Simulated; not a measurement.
# Where the states of a Ca(110) film live

A film of Ca (space group Fm3̄m) with (110) faces, 8 atomic planes thick (a = 5.588 Å and b = 3.952 Å in the plane). Left: states weighed by their share in the top layers of the slab and the vacuum above. Right: by their share in a slice in the middle. Taken from a PBEsol calculation by the program (a plane-wave cutoff of 420 eV and 8 × 10 × 1 k-points). Zero is the Fermi level.

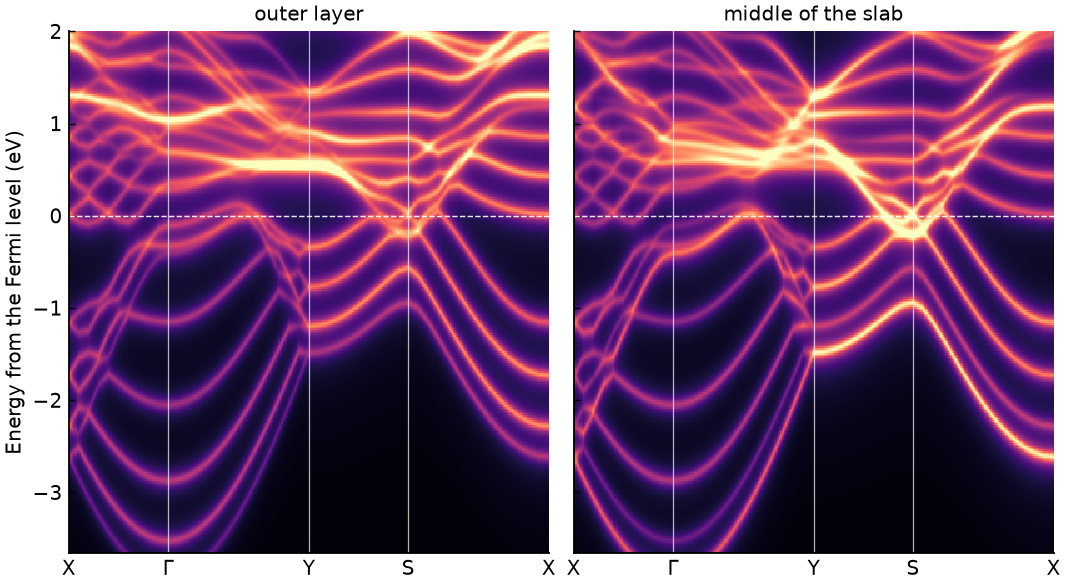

Some levels have almost nothing in the middle of the slab. At the labelled points these stand out:

| point | energy (eV) | weight in the two outer regions (%) | weight in the middle region (%) |
| --- | --- | --- | --- |
| X | 1.31 | 96 | 1 |
| Y | 0.55 | 95 | 2 |
| Γ | 1.05 | 94 | 1 |
| X | 1.85 | 90 | 8 |
| Γ | 1.04 | 85 | 7 |

A surface state looks like this in a slab calculation. With only 8 planes, though, a film level with a node in the middle can look much the same. For comparison, half of all levels shown have more than 58 % of their weight in the outer regions and more than 30 % in the middle one. In a film of 8 planes other surface states can reach the middle too and so miss this list.

Bulk bands come out as bundles of lines, one for each standing wave across the film, where a thick crystal would show a filled area. For this picture levels are drawn 100 meV wide (full width at half height), and joined by number between the computed points, so a crossing can look like a narrow gap; bright means much weight. Each panel has its own colour scale. Spin–orbit coupling is left out.

Cost of the run (SCF, states at listed k-points, fields at the nuclei and DOS, PBEsol, Ca, 8 atoms, k-mesh 8×10×1, cutoff 420 eV): 31 s of wall time on 4 threads of Intel Xeon Platinum 8488C (Sapphire Rapids), shared host.
